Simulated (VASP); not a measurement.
# PbMoO₄: electron bands

Wulfenite (PbMoO₄) (space group I4₁/a, No. 88); a = 5.460 Å and c = 12.044 Å. The plot shows bands taken from an r²SCAN calculation by VASP (5 × 5 × 5 k-points). Dots are the computed points. Zero is the top of the valence band.

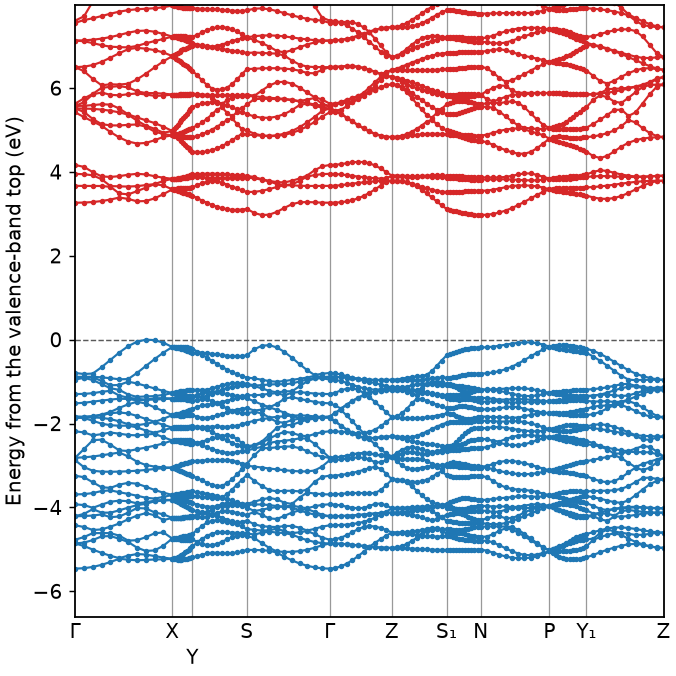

Along this path the valence-band top lies between X and Γ (about 27 % of the way from X) and the conduction-band bottom between S and Γ (about 18 % of the way from S). The gap between them is 2.97 eV and indirect; the smallest vertical gap is 3.11 eV, between S and Γ (about 27 % of the way from S). Another minimum, at N, lies only 2 meV higher. The top valence bands (24 of them) reach down to −5.5 eV. The run leaves out spin–orbit coupling, which for Pb splits and shifts bands noticeably.

| point | highest filled (eV) | lowest empty (eV) | difference (eV) |
| --- | --- | --- | --- |
| Γ | −0.79 | 3.27 | 4.06 |
| X | −0.17 | 3.58 | 3.76 |
| Y | −0.21 | 3.44 | 3.65 |
| S | −0.38 | 3.12 | 3.50 |
| Z | −0.96 | 3.79 | 4.75 |
| S₁ | −0.38 | 3.12 | 3.50 |
| N | −0.19 | 2.97 | 3.16 |
| P | −0.17 | 3.59 | 3.75 |
| Y₁ | −0.21 | 3.44 | 3.65 |

The run (VASP, SCF and bands, r2SCAN, MoPbO4, 12 atoms, k-mesh 5×5×5, cutoff 520 eV) took 15 min on 8 MPI ranks of Intel Xeon Platinum 8488C (Sapphire Rapids), shared host.
